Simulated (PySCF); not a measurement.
# BrCl (bromine chloride) at BHLYP/def2-TZVPPD

Aim: the vertical electron affinity of BrCl (bromine chloride) at BHLYP/def2-TZVPPD, from 2 runs. 

The calculation is run with PySCF 2.14.0.

1 further run of the same task is left out (set aside as unsound or not needed).

**Measured values to compare with.**

NIST CCCBDB quotes, for the gas: dipole moment 0.52 D.

The runs below are set against these values where they give the same quantity.

### 1 The molecule

BrCl: 2 atoms, total charge 0, spin state singlet. SMILES: `ClBr`. Geometry: the measured bond length.

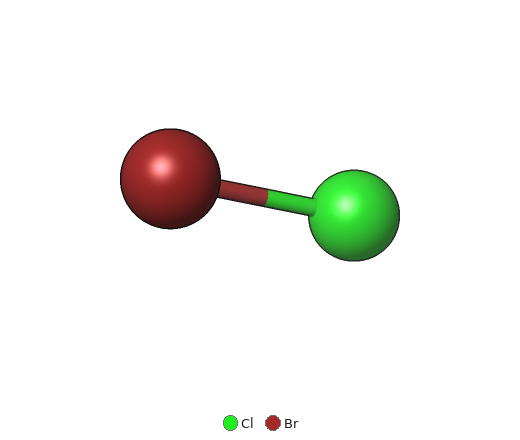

Viewed from a chosen angle; chlorine green, bromine red.

### 2 A single-point energy at BHLYP/def2-TZVPPD

Contents of run.py:

```python
# bromine chloride
from pyscf import gto, dft

system = gto.M(
    atom=[
    ('Cl', (0.000000, 0.000000, 0.000000)),
    ('Br', (0.000000, 0.000000, 2.136065)),
],
    verbose=4,
    charge=0,
    max_memory=1860,
    basis='def2-tzvppd',
)

calc0 = dft.RKS(system)
calc0.xc = 'bhandhlyp'
calc0.grids.level = 5
calc0.conv_tol = 1e-10
calc0.kernel()
if not calc0.converged:
    calc0 = calc0.newton().run(calc0.mo_coeff, calc0.mo_occ)

e_final = calc0.e_tot
print('E = %.10f Eh' % e_final)
```

Started as:

```console
OMP_NUM_THREADS=1 python run.py
```

The program printed:

```text
PySCF version 2.14.0

[INPUT] num. atoms = 2
[INPUT] num. electrons = 52
[INPUT] charge = 0
[INPUT] spin (= nelec alpha-beta = 2S) = 0
[INPUT] symmetry False subgroup None
[INPUT] Mole.unit = angstrom
[INPUT] Symbol           X                Y                Z      unit          X                Y                Z       unit  Magmom
[INPUT]  1 Cl     0.000000000000   0.000000000000   0.000000000000 AA    0.000000000000   0.000000000000   0.000000000000 Bohr   0.0
[INPUT]  2 Br     0.000000000000   0.000000000000   2.136065000000 AA    0.000000000000   0.000000000000   4.036577834269 Bohr   0.0

nuclear repulsion = 147.402087716151
number of shells = 36
number of NR pGTOs = 184
number of NR cGTOs = 108
basis = def2-tzvppd
ecp = {}

******** <class 'pyscf.dft.rks.RKS'> ********
method = RKS
initial guess = minao
damping factor = 0
level_shift factor = 0
DIIS = <class 'pyscf.scf.diis.CDIIS'>
diis_start_cycle = 1
diis_space = 8
diis_damp = 0
SCF conv_tol = 1e-10
SCF conv_tol_grad = None
SCF max_cycles = 50
direct_scf = True
direct_scf_tol = 1e-13
XC library pyscf.dft.libxc version 7.0.0
    S. Lehtola, C. Steigemann, M. J.T. Oliveira, and M. A.L. Marques.,  SoftwareX 7, 1–5 (2018)
XC functionals = bhandhlyp
    Defined through Gaussian implementation.
radial grids:
    Treutler-Ahlrichs [JCP 102, 346 (1995); DOI:10.1063/1.469408] (M4) radial grids

becke partition: Becke, JCP 88, 2547 (1988); DOI:10.1063/1.454033
pruning grids: <function nwchem_prune>
grids dens level: 5
symmetrized grids: False
atomic radii adjust function: <function treutler_atomic_radii_adjust>
small_rho_cutoff = 0
Set gradient conv threshold to 1e-05
Initial guess from minao.
tot grids = 87784
init E= -3033.39141374799
  HOMO = -0.318570309963122  LUMO = -0.157805223697402  gap/eV = 4.37464
cycle= 1 E= -3034.32518104623  delta_E= -0.934  |g|= 0.301  |ddm|=  1.4
  HOMO = -0.366118054728484  LUMO = -0.105144036025067  gap/eV = 7.10146
cycle= 2 E= -3034.32939024791  delta_E= -0.00421  |g|= 0.244  |ddm|= 0.285
  HOMO = -0.351233991775907  LUMO = -0.0882277850908366  gap/eV = 7.15676
cycle= 3 E= -3034.33702123306  delta_E= -0.00763  |g|= 0.0247  |ddm|= 0.155
  HOMO = -0.351906769355263  LUMO = -0.0864078764648113  gap/eV = 7.22459
cycle= 4 E= -3034.33713659401  delta_E= -0.000115  |g|= 0.0113  |ddm|= 0.0284
  HOMO = -0.352501466931711  LUMO = -0.0868685401346418  gap/eV = 7.22824
cycle= 5 E= -3034.33716921875  delta_E= -3.26e-05  |g|= 0.00159  |ddm|= 0.0101
  HOMO = -0.352411421412347  LUMO = -0.0867081582875322  gap/eV = 7.23015
cycle= 6 E= -3034.33716993554  delta_E= -7.17e-07  |g|= 0.000516  |ddm|= 0.00148
  HOMO = -0.352430144175958  LUMO = -0.0867189787363394  gap/eV = 7.23037
cycle= 7 E= -3034.33716998807  delta_E= -5.25e-08  |g|= 5.18e-05  |ddm|= 0.000331
  HOMO = -0.352431506041872  LUMO = -0.0867204549427605  gap/eV = 7.23037
cycle= 8 E= -3034.33716998899  delta_E= -9.15e-10  |g|= 7.37e-06  |ddm|= 5.26e-05
  HOMO = -0.352432110569109  LUMO = -0.0867208582976993  gap/eV = 7.23037
cycle= 9 E= -3034.33716998902  delta_E= -2.86e-11  |g|= 2.37e-06  |ddm|= 1.09e-05
  HOMO = -0.352431944851789  LUMO = -0.0867208035976574  gap/eV = 7.23037
Extra cycle  E= -3034.33716998902  delta_E= -9.09e-13  |g|= 1.84e-06  |ddm|= 3.82e-06
converged SCF energy = -3034.33716998902
E = -3034.3371699890 Eh
```

Wall time 9.6 s (1 thread of Arm Neoverse V1, shared host); peak memory 0.53 GiB.

### 3 The doublet anion

Contents of job.py:

```python
from pyscf import gto, dft

mol = gto.M(
    atom='''
Cl     0.000000     0.000000     0.000000
Br     0.000000     0.000000     4.036578
''',
    verbose=3,
    max_memory=1860,
    spin=1,
    basis='def2-tzvppd',
    charge=-1,
    unit='bohr',
)

calc0 = dft.UKS(mol, xc='bhandhlyp')
calc0.grids.level = 5
calc0.conv_tol = 1e-10
calc0.kernel()
if not calc0.converged:
    calc0 = calc0.newton().run(calc0.mo_coeff, calc0.mo_occ)

e_tot = calc0.e_tot
print(f'total energy: {e_tot:.8f} hartree')
```

Started as:

```console
OMP_NUM_THREADS=1 python job.py
```

The program printed:

```text
converged SCF energy = -3034.37911980679  <S^2> = 0.75487839  2S+1 = 2.0048725
total energy: -3034.37911981 hartree
```

Run time: 19 s. Hardware: 1 thread of Arm Neoverse V1, shared host; peak memory 0.54 GiB.

### 4 Results

At BHLYP/def2-TZVPPD:

| quantity | value |
| --- | --- |
| singlet BrCl: total energy | -3034.33717 Eh |
| singlet BrCl: dipole moment | 0.48 D |
| singlet BrCl: HOMO energy | -9.59 eV |
| singlet BrCl: LUMO energy | -2.36 eV |
| singlet BrCl: HOMO–LUMO gap | 7.23 eV |
| doublet anion: total energy | -3034.37912 Eh |
| doublet anion: HOMO energy (highest over α and β) | 0.02 eV |
| doublet anion: LUMO energy (lowest over α and β) | 3.81 eV |
| doublet anion: ⟨S²⟩ | 0.755 |
| vertical electron affinity (to the doublet anion) | 1.142 eV |

**Reading.** At fixed nuclei the extra electron is bound by 1.14 eV (26 kcal/mol). At BHLYP/def2-TZVPPD: Experiment gives 0.52 D for the dipole moment (NIST CCCBDB), so the computed value is 0.04 D (8 %) too low. The HOMO (doublet anion) lies at positive energy, 0.02 eV; only total energies tell whether the electron is bound.
